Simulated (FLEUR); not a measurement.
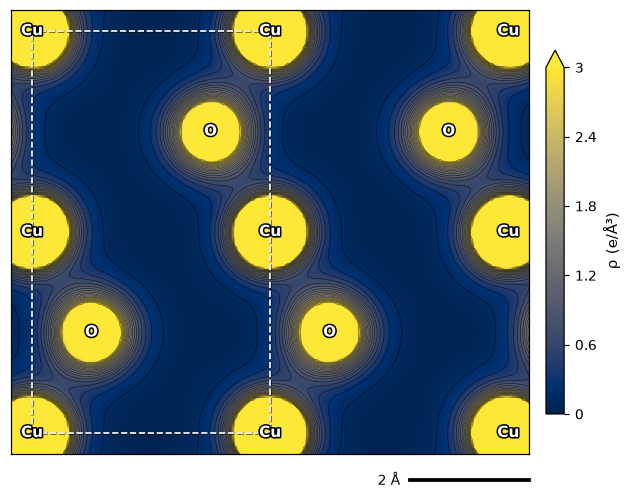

Figure 1: CuO. Total electron density on the (011̄) plane of the conventional cell.

Space group Cccm; a structure from a database of computed crystals, not necessarily the ambient phase.

The calculation used Kohn-Sham DFT of a periodic cell, LDA, all-electron (FLEUR).

Interpret the plot.

Answer. The plane passes through Cu and O nuclei. Cu–O (1.95 Å): the density is about 0.64 e/Å³ at the midpoint. Between the atoms the lowest density in this plane is 0.04 e/Å³.

A run of the LDA band structure behind this (4 atoms in its input) took 4.7 min (wall time) on one thread of Arm Neoverse V2. The host was shared with other jobs, which can slow a run.
